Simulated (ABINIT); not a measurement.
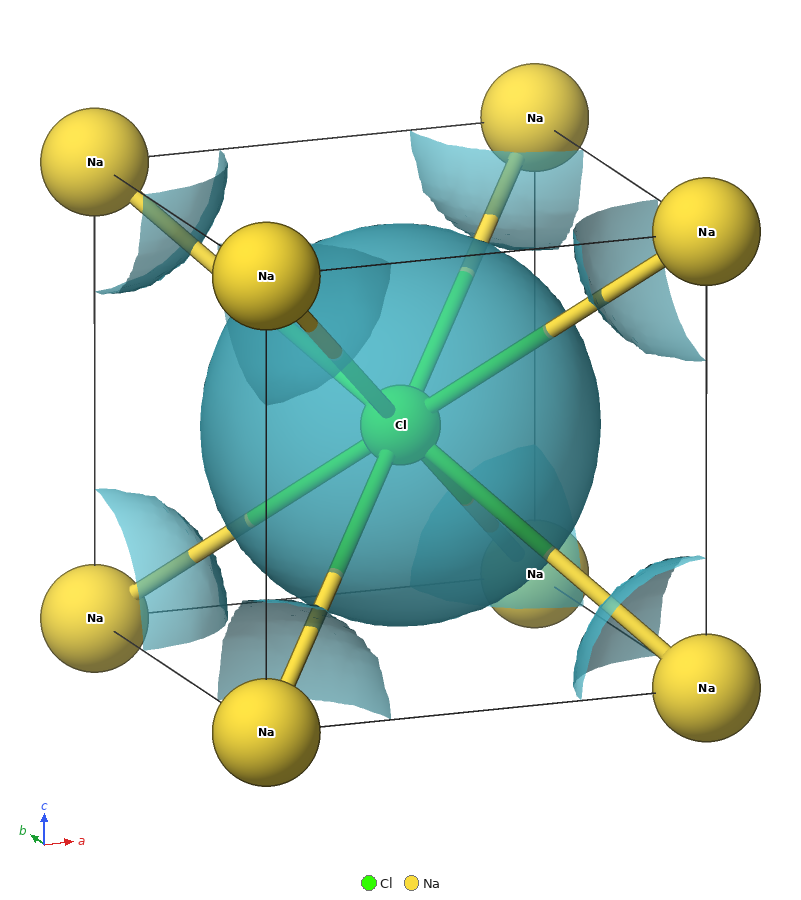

The picture shows: NaCl. Isosurface of the valence pseudo-density at 0.1 e/Å³ (cyan), seen slightly off an axis. Sticks mark near contacts.

Space group Pm-3m; a structure from a database of computed crystals, not necessarily the ambient phase.

Computed with ABINIT 10.8.3, ABINIT Kohn-Sham DFT of a periodic cell, r2SCAN, JTH PAW PBE v2.0.

Core electrons are frozen (PAW), and the valence fields are smoothed inside the atomic spheres.

Q: How is the density connected at this value?

A: At this value the density breaks into separate islands; it holds about 95 % of the electrons treated as valence. It bridges none of the near contacts. It is pinched off along the shortest Na–Cl (3.03 Å) contacts. On the grid the lowest density along these lines, outside the cores, is 0.05 e/Å³ (Na–Cl, 3.03 Å).

The r2SCAN single point behind this (2 atoms in its input) took 30 s (wall time) on one thread of Arm Neoverse V1. The command was `abinit run.abi > log 2>&1`. The host was shared with other jobs.
